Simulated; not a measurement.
# Run report: Nb, elastic-constant calculation

- system: Nb (1 atom in the cell)
- method: DFT, PBEsol, PAW with the program's default frozen-core files, scalar-relativistic; elastic constants from stresses of strained cells, no spin polarisation

The structure derives from an entry of the Crystallography Open Database. It belongs to a series of runs on one base structure; here: under 4 GPa.

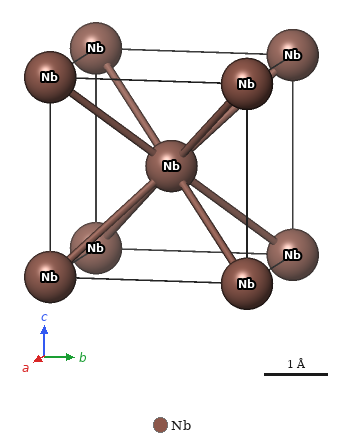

The structure as given in the input (ball-and-stick view of the cell 2 times as large as that of the calculation, set on its symmetry axes, seen slightly off an axis).

Input:
```yaml
crystal:
  lattice:
    - [-1.62482499148, 1.62482499148, 1.62482499148]
    - [1.62482499148, -1.62482499148, 1.62482499148]
    - [1.62482499148, 1.62482499148, -1.62482499148]
  atoms:
    - { symbol: Nb, position: [0.0, 0.0, 0.0] }
kpoints:
  mp_grid: { grid: [24, 24, 24] }
scf:
  occupations: { method: fermi_dirac, width: 0.1 }
hamiltonian:
  xc: pbesol
  pseudopotentials: { kind: paw }
elastic:
  mode: relaxed_ion
  stencil: two_point
  amplitude: 0.005
```

Hardware: 1 thread of Arm Neoverse V2, 24 GiB of memory available, shared host.

Run as:
```bash
dft run input.yaml --threads 1 --pin off --max-ram 3072MiB --backend cpu --events-out ev --progress --plain --runs-dir out
```

The program's output:
```
Engine: dft, aarch64-unknown-linux-gnu
Pseudopotentials: kind: paw
Pseudopotential: Nb, paw, valence charge 13, recommended cutoff 420 eV (normal), Nb.paw
Functional definition: PBEsol
  exchange = pbesol_x
  correlation = pbesol_c
Crystal: 1 atoms, lattice volume = 17.159 Å³
Basis set: ecut = 420 eV, 321 PW (Γ), exchange–correlation on 40×40×40 points (8 copies of the dense FFT grid, shifted against one another)
Bands: 11, of which v1, the nominal top of the filled ones, is band 7 counted from 1 (6 counted from 0)
Symmetry: 48 space group operations
Space group: Im-3m (ITA 229), of the structure as read, at distance tolerance 2.6e-5 Å
k-points: 413 of 13824
Non-local potential: Nb, projectors of the file, l = 0: 3, l = 1: 2, l = 2: 2, l = 3: 1
PAW form: soft (Blöchl's): semilocal exchange-correlation on the pseudo side does not see the compensation charge
PAW frozen core: Nb, regenerated for the run's functional, and the local potential with it (the file was generated under x = pbe(κ = 0.804, μ = 0.2195149727645171), c = pbe(β = 0.06672455060314922))
PAW one-centre angular grid: Nb, 590 points (default); XC on 64 Gauss nodes
Initial density: superposition of atomic densities (neutral atoms: chi_scale 0, normalization atom), corrected by the library's trained network
Initial wavefunctions: pseudopotential atomic-orbital guess
Functional: x = pbesol(κ = 0.804, μ = 0.12345679012345678), c = pbesol(β = 0.046)
SCF iter   1: F=—  HF=-4495.474510 eV  |F-HF|=—  |Δ(HF+E_count)|=         —  Δρ=6.15e-3  dr2=5.12e-3  ethr=1.77e-3  ⟨swp⟩=5.0  Hψ=26402  notcnv=0
preconditioner: auto → none  [metal: Δε(μ)=0.003 eV  Ē_g=8.006 eV  σ=0.100 eV  W_gap=0.01  n_scr=0 (ndim 8)  ℏωp=20.0 eV  f_vac=0.000  D(μ)=1.38/eV (n_scr^D=12)]
SCF iter   2: F=—  HF=-4495.472711 eV  |F-HF|=—  |Δ(HF+E_count)|=   1.80e-3  Δρ=2.05e-3  dr2=2.57e-4  ethr=3.94e-5  ⟨swp⟩=2.2  Hψ=9678  notcnv=0
SCF iter   3: F=—  HF=-4495.472668 eV  |F-HF|=—  |Δ(HF+E_count)|=   4.27e-5  Δρ=7.12e-4  dr2=2.89e-5  ethr=1.98e-6  ⟨swp⟩=1.0  Hψ=4529  notcnv=0
SCF iter   4: F=—  HF=-4495.472666 eV  |F-HF|=—  |Δ(HF+E_count)|=   2.63e-6  Δρ=3.35e-5  dr2=7.40e-8  ethr=2.22e-7  ⟨swp⟩=1.0  Hψ=4531  notcnv=0
SCF iter   5: F=—  HF=-4495.472665 eV  |F-HF|=—  |Δ(HF+E_count)|=   4.10e-7  Δρ=4.56e-6  dr2=1.22e-9  ethr=5.69e-10  ⟨swp⟩=2.1  Hψ=7229  notcnv=0
SCF iter   6: F=—  HF=-4495.472665 eV  |F-HF|=—  |Δ(HF+E_count)|=  4.05e-10  Δρ=1.76e-7  dr2=1.95e-12  ethr=9.42e-12  ⟨swp⟩=2.0  Hψ=7276  notcnv=0
SCF iter   7: F=-4495.472665 eV  HF=-4495.472665 eV  |F-HF|=0.00e0  |Δ(HF+E_count)|=  1.82e-12  Δρ=1.28e-8  dr2=6.40e-15  ethr=1.00e-12  ⟨swp⟩=4.2  Hψ=14719  notcnv=0
SCF 1 converged in 7 iterations: F = -4495.472665 eV  dr2 = 6.40e-15
  greatest PAW one-centre occupation: 0.998 electrons in one spin orbital (limit 2), on the Nb atom at site 0 (counted from 0), in its partial waves of l = 0
Crystal: 1 atoms, lattice volume = 17.073 Å³
Symmetry: 16 space group operations
k-points: 1063 of 13824
Initial density: handed on by an earlier stage of this run
Initial wavefunctions: those handed on with the density
iter 1 solved again at ethr=2.90e-7 eV; its pass at ethr=3.10e-3 eV (dr2=3.77e-5 eV) is discarded
SCF iter   1: F=—  HF=-4495.470138 eV  |F-HF|=—  |Δ(HF+E_count)|=         —  Δρ=5.21e-4  dr2=1.81e-5  ethr=2.90e-7  ⟨swp⟩=2.3  Hψ=84617  notcnv=0  defer=17
preconditioner: auto → none  [metal: Δε(μ)=0.011 eV  Ē_g=8.029 eV  σ=0.100 eV  W_gap=0.03  n_scr=0 (ndim 8)  ℏωp=20.1 eV  f_vac=0.000  D(μ)=1.38/eV (n_scr^D=12)]
SCF iter   2: F=—  HF=-4495.470138 eV  |F-HF|=—  |Δ(HF+E_count)|=   1.19e-7  Δρ=2.45e-4  dr2=3.72e-6  ethr=1.40e-7  ⟨swp⟩=1.0  Hψ=11663  notcnv=0  defer=17
SCF iter   3: F=—  HF=-4495.470138 eV  |F-HF|=—  |Δ(HF+E_count)|=   1.66e-7  Δρ=2.47e-5  dr2=7.52e-8  ethr=2.86e-8  ⟨swp⟩=1.0  Hψ=11663  notcnv=0  defer=17
SCF iter   4: F=—  HF=-4495.470138 eV  |F-HF|=—  |Δ(HF+E_count)|=   1.25e-7  Δρ=3.52e-6  dr2=6.06e-10  ethr=5.78e-10  ⟨swp⟩=2.0  Hψ=17492  notcnv=0  defer=17
SCF iter   5: F=—  HF=-4495.470138 eV  |F-HF|=—  |Δ(HF+E_count)|=  1.07e-10  Δρ=8.17e-7  dr2=2.44e-11  ethr=4.66e-12  ⟨swp⟩=2.7  Hψ=18816  notcnv=0  defer=17
SCF iter   6: F=—  HF=-4495.470138 eV  |F-HF|=—  |Δ(HF+E_count)|=  9.09e-12  Δρ=4.15e-8  dr2=1.16e-13  ethr=1.88e-13 (applied; sched 1.00e-12)  ⟨swp⟩=1.1  Hψ=12002  notcnv=0  defer=29
SCF iter   7: F=-4495.470138 eV  HF=-4495.470138 eV  |F-HF|=9.09e-13  |Δ(HF+E_count)|=  1.82e-12  Δρ=3.24e-9  dr2=6.29e-16  ethr=1.00e-12  ⟨swp⟩=4.0  Hψ=32764  notcnv=0
SCF 2 converged in 7 iterations: F = -4495.470138 eV  dr2 = 6.29e-16
Crystal: 1 atoms, lattice volume = 17.244 Å³
iter 1 solved again at ethr=1.99e-10 eV; its pass at ethr=3.10e-3 eV (dr2=2.59e-8 eV) is discarded
SCF iter   1: F=—  HF=-4495.474435 eV  |F-HF|=—  |Δ(HF+E_count)|=         —  Δρ=3.99e-5  dr2=2.62e-8  ethr=1.99e-10  ⟨swp⟩=2.2  Hψ=80870  notcnv=0  defer=9
preconditioner: auto → none  [metal: Δε(μ)=0.000 eV  Ē_g=7.951 eV  σ=0.100 eV  W_gap=0.00  n_scr=0 (ndim 8)  ℏωp=20.0 eV  f_vac=0.000  D(μ)=1.40/eV (n_scr^D=12)]
SCF iter   2: F=—  HF=-4495.474435 eV  |F-HF|=—  |Δ(HF+E_count)|=   3.03e-7  Δρ=1.94e-5  dr2=3.68e-9  ethr=1.99e-10  ⟨swp⟩=2.0  Hψ=16172  notcnv=0  defer=9
SCF iter   3: F=—  HF=-4495.474435 eV  |F-HF|=—  |Δ(HF+E_count)|=   1.60e-9  Δρ=3.94e-6  dr2=1.55e-10  ethr=2.83e-11  ⟨swp⟩=1.0  Hψ=11663  notcnv=0  defer=9
SCF iter   4: F=—  HF=-4495.474435 eV  |F-HF|=—  |Δ(HF+E_count)|=  6.55e-11  Δρ=4.50e-7  dr2=1.66e-12  ethr=1.19e-12  ⟨swp⟩=2.4  Hψ=17223  notcnv=0  defer=9
SCF iter   5: F=-4495.474435 eV  HF=-4495.474435 eV  |F-HF|=9.09e-13  |Δ(HF+E_count)|=  2.73e-12  Δρ=4.07e-8  dr2=3.39e-14  ethr=1.00e-12  ⟨swp⟩=4.0  Hψ=36995  notcnv=0
SCF 3 converged in 5 iterations: F = -4495.474435 eV  dr2 = 3.39e-14
Crystal: 1 atoms, lattice volume = 17.158 Å³
Symmetry: 8 space group operations
k-points: 1963 of 13824
iter 1 solved again at ethr=1.52e-7 eV; its pass at ethr=3.10e-3 eV (dr2=1.98e-5 eV) is discarded
SCF iter   1: F=—  HF=-4495.472653 eV  |F-HF|=—  |Δ(HF+E_count)|=         —  Δρ=6.14e-4  dr2=3.86e-5  ethr=1.52e-7  ⟨swp⟩=2.5  Hψ=154710  notcnv=0  defer=28
eigensolver tolerance schedule calibrated: the retry pair's looser diagonalisation under-reported the residual by θ = 0.49 (0.11/decade); ethr = c·dr2/N_el runs at the constant in force after the calibration composes with the one it found (an armed cap, an earlier calibration), c = 7.8e-2
preconditioner: auto → none  [metal: Δε(μ)=0.001 eV  Ē_g=7.991 eV  σ=0.100 eV  W_gap=0.00  n_scr=0 (ndim 8)  ℏωp=20.0 eV  f_vac=0.000  D(μ)=1.39/eV (n_scr^D=12)]
SCF iter   2: F=—  HF=-4495.472642 eV  |F-HF|=—  |Δ(HF+E_count)|=   1.10e-5  Δρ=2.29e-4  dr2=3.29e-6  ethr=1.52e-7  ⟨swp⟩=2.3  Hψ=33003  notcnv=0  defer=28
SCF iter   3: F=—  HF=-4495.472641 eV  |F-HF|=—  |Δ(HF+E_count)|=   4.59e-7  Δρ=5.44e-5  dr2=1.52e-7  ethr=1.98e-8  ⟨swp⟩=1.0  Hψ=21549  notcnv=0  defer=28
SCF iter   4: F=—  HF=-4495.472641 eV  |F-HF|=—  |Δ(HF+E_count)|=   6.27e-8  Δρ=1.48e-6  dr2=1.26e-10  ethr=9.15e-10  ⟨swp⟩=1.0  Hψ=21557  notcnv=0  defer=28
SCF iter   5: F=—  HF=-4495.472641 eV  |F-HF|=—  |Δ(HF+E_count)|=  3.00e-11  Δρ=4.19e-7  dr2=2.16e-11  ethr=7.56e-13 (applied; sched 1.00e-12)  ⟨swp⟩=2.0  Hψ=34916  notcnv=0  defer=37
SCF iter   6: F=—  HF=-4495.472641 eV  |F-HF|=—  |Δ(HF+E_count)|=  7.28e-12  Δρ=1.18e-7  dr2=5.85e-13  ethr=1.30e-13 (applied; sched 1.00e-12)  ⟨swp⟩=2.1  Hψ=31605  notcnv=0  defer=43
SCF iter   7: F=-4495.472641 eV  HF=-4495.472641 eV  |F-HF|=9.09e-13  |Δ(HF+E_count)|=  1.82e-12  Δρ=1.46e-8  dr2=3.30e-14  ethr=1.00e-12  ⟨swp⟩=4.0  Hψ=68184  notcnv=0
SCF 4 converged in 7 iterations: F = -4495.472641 eV  dr2 = 3.30e-14
iter 1 solved again at ethr=1.85e-10 eV; its pass at ethr=3.10e-3 eV (dr2=2.40e-8 eV) is discarded
SCF iter   1: F=—  HF=-4495.472641 eV  |F-HF|=—  |Δ(HF+E_count)|=         —  Δρ=3.17e-5  dr2=2.36e-8  ethr=1.85e-10  ⟨swp⟩=2.2  Hψ=147774  notcnv=0  defer=15
preconditioner: auto → none  [metal: Δε(μ)=0.003 eV  Ē_g=7.991 eV  σ=0.100 eV  W_gap=0.01  n_scr=0 (ndim 8)  ℏωp=20.0 eV  f_vac=0.000  D(μ)=1.39/eV (n_scr^D=12)]
SCF iter   2: F=—  HF=-4495.472641 eV  |F-HF|=—  |Δ(HF+E_count)|=   2.92e-7  Δρ=1.55e-5  dr2=3.33e-9  ethr=1.81e-10  ⟨swp⟩=2.0  Hψ=26157  notcnv=0  defer=15
SCF iter   3: F=—  HF=-4495.472641 eV  |F-HF|=—  |Δ(HF+E_count)|=   1.08e-9  Δρ=3.09e-6  dr2=1.38e-10  ethr=2.57e-11  ⟨swp⟩=1.0  Hψ=21549  notcnv=0  defer=15
SCF iter   4: F=—  HF=-4495.472641 eV  |F-HF|=—  |Δ(HF+E_count)|=  3.64e-11  Δρ=4.93e-7  dr2=2.30e-12  ethr=1.06e-12  ⟨swp⟩=2.8  Hψ=34346  notcnv=0  defer=15
SCF iter   5: F=-4495.472641 eV  HF=-4495.472641 eV  |F-HF|=0.00e0  |Δ(HF+E_count)|=  2.73e-12  Δρ=4.91e-8  dr2=4.10e-14  ethr=1.00e-12  ⟨swp⟩=2.8  Hψ=77443  notcnv=0
SCF 5 converged in 5 iterations: F = -4495.472641 eV  dr2 = 4.10e-14
SCF converged after 7 iterations
Free energy (F): -4495.472665 eV
Harris-Foulkes:  -4495.472665 eV  (|F-HF|=0.00e0)
Internal energy: -4495.427156 eV  (E = F + TS)
E sigma→0 (E₀):  -4495.449911 eV
Entropy (-TS):   -0.045509 eV (-45.509 meV/atom)
Fermi energy:    18.681309 eV
--- Per-component energies (eV) ---
  E_band       = -55.034208
  E_kinetic    = 397.044246
  E_local      = -666.264248  (includes V_loc(G=0)·N_el)
  E_nonlocal   = 121.973523
  E_hartree    = 207.434706
  E_xc         = -175.184182
  E_vxc        = -213.441691  (∫ρ·V_xc dr)
  E_paw        = -3017.977705  (= ΣΔE_a)
  E_vpaw       = -109.215455  (= ΣTr[D̂ρ^β])
  E_aug_tail   = 0.000006  (compensation charges beyond the density's cutoff)
  E_ewald      = -1362.642212
  E_core_change = 0.188709  (= ΣΔE_core)
  E_smearing   = -0.045509  (= −TS)
  E_closure    = 0.000000  (closes the sum)
  Σ components = -4495.472665   (vs F -4495.472665, Δ=0.00e0)
--- Forces (eV/Å), atoms counted from 1 ---
  atom   1  Nb    -0.00000000    -0.00000000    -0.00000000
  max |Σ_I F_I| component: 1.72e-32 eV/Å
--- Stress (GPa, compression-positive) ---
        4.007417       0.000000      -0.000000
        0.000000       4.007417      -0.000000
       -0.000000       0.000000       4.007417
  P = ⅓ Tr σ = 4.0074 GPa (40.074 kbar)
--- Band table (eV; the first three rows and the last of 413) ---
  k-point 0: bands = ["-35.5232", "-10.7412", "-10.7412", "-10.7412", "12.6435", "19.0072", "19.0072", "19.0072", "22.0806", "22.0806", "32.9042"]
  k-point 1: bands = ["-35.5182", "-10.7708", "-10.7500", "-10.7414", "12.7203", "18.9585", "18.9968", "19.0809", "22.0005", "22.0801", "32.9706"]
  k-point 2: bands = ["-35.5035", "-10.8570", "-10.7759", "-10.7423", "12.9445", "18.8193", "18.9570", "19.3003", "21.8022", "22.0809", "33.1526"]
  k-point 412: bands = ["-35.0116", "-11.8221", "-11.8221", "-11.8221", "14.6299", "14.6299", "24.6409", "24.6409", "24.6409", "28.1239", "28.1239"]
--- Elastic constants: 2 strain directions × 2 members + reference (group order 48) ---
  dense FFT box of the reference and of every strained cell: 20×20×20
  strains applied: 11, 23; error gains: componentwise 1.00 (the most a stress slope's error grows in a printed constant), spectral 1.73 (1 for all six strains in a standard setting)
  C = ∂σ_k/∂η_j (tension-positive GPa; Voigt order 11 22 33 23 13 12):
       282.452    151.915    151.915     -0.000     -0.000     -0.000
       151.915    282.452    151.915      0.000      0.000     -0.000
       151.915    151.915    282.452      0.000     -0.000      0.000
         0.000     -0.000     -0.000     15.531     -0.000     -0.000
         0.000      0.000     -0.000     -0.000     15.531     -0.000
        -0.000      0.000      0.000      0.000     -0.000     15.531
  reference stress σ⁰ (GPa):     -4.007     -4.007     -4.007     -0.000      0.000     -0.000
  C* (energy form; C + prestress term) asymmetry max|C*_kj − C*_jk| = 4.632e-16 GPa — a small one proves nothing (zero by symmetry where the batch's group is 432, −43m or m−3m); a large one is finite-difference/SCF noise where every solve meets its electron count
  moduli (Voigt/Reuss/Hill, GPa): K = 195.43/195.43/195.43   G = 35.43/22.34/28.88   E = 82.58   ν = 0.430
  mechanically stable: yes (min eigenvalue of sym C = 15.53 GPa)
  strain η (Voigt 11):  stress-route row diagonal C_11 = 282.45 GPa, energy-path curvature d²(F+E_count+ΔE)/dδ²/Ω₀ = 282.48 GPa
         δ    σ_11 (GPa)             F (eV)   n_scf  n_hpsi   n_pw
    -5.000e-3      -5.4346       -4495.4701382       7  202505    370   relax 0 steps, max|allowed force component| 0.00e0 eV/Å
     5.000e-3      -2.6101       -4495.4744352       5  176417    370   relax 0 steps, max|allowed force component| 0.00e0 eV/Å
  strain η (Voigt 23):  stress-route row diagonal C_44 = 15.53 GPa, energy-path curvature d²(F+E_count+ΔE)/dδ²/Ω₀ = 17.55 GPa
         δ    σ_23 (GPa)             F (eV)   n_scf  n_hpsi   n_pw
    -5.000e-3      -0.0777       -4495.4726415       7  390400    370   relax 0 steps, max|allowed force component| 0.00e0 eV/Å
     5.000e-3       0.0777       -4495.4726415       5  332189    370   relax 0 steps, max|allowed force component| 0.00e0 eV/Å
```

File elastic.tsv:
```
# convention: tension-positive GPa; Voigt order 11 22 33 23 13 12; engineering shear strains; stresses and constants hold the Pulay correction, whose part of sigma0, of c and of each member's stress the lines and columns named pulay_correction_..._gpa give (of
# sigma0_gpa = -4.0074165247e0 -4.0074165247e0 -4.0074165247e0 -3.2425556563e-16 2.5477223014e-16 -4.6322223661e-16
# pulay_correction_sigma0_gpa = -2.2735402588e-2 -2.2735402588e-2 -2.2735402588e-2 -0.0000000000e0 -5.6545683180e-21 1.1309136636e-20
# c_energy_asymmetry_gpa = 4.6322223661e-16
# group_order = 48
# error_gain_componentwise = 1.0000000000e0	error_gain_spectral = 1.7320508076e0
# k_voigt_gpa = 1.9542739487e2	k_reuss_gpa = 1.9542739487e2	k_hill_gpa = 1.9542739487e2
# g_voigt_gpa = 3.5425681607e1	g_reuss_gpa = 2.2340530328e1	g_hill_gpa = 2.8883105968e1
# youngs_gpa = 8.2580978109e1	poisson = 4.2957232858e-1
# min_eigenvalue_gpa = 1.5530711567e1	stable = true
# k	c_k1_gpa	c_k2_gpa	c_k3_gpa	c_k4_gpa	c_k5_gpa	c_k6_gpa	c_energy_k1_gpa	c_energy_k2_gpa	c_energy_k3_gpa	c_energy_k4_gpa	c_energy_k5_gpa	c_energy_k6_gpa	pulay_correction_c_k1_gpa	pulay_correction_c_k2_gpa	pulay_correction_c_k3_gpa	pulay_correction_c_k4_gpa	pu
```

Key numbers:

```tsv
quantity	value
outcome	converged
space group (tolerance 0.01 Å)	Im-3m (229)
electrons treated	13
free energy	−4495.4727 eV
Fermi energy	18.681 eV
pressure	4.01 GPa
largest force (length of the vector)	under 0.001 eV/Å
wall time	64 s
peak memory	0.65 GiB
```
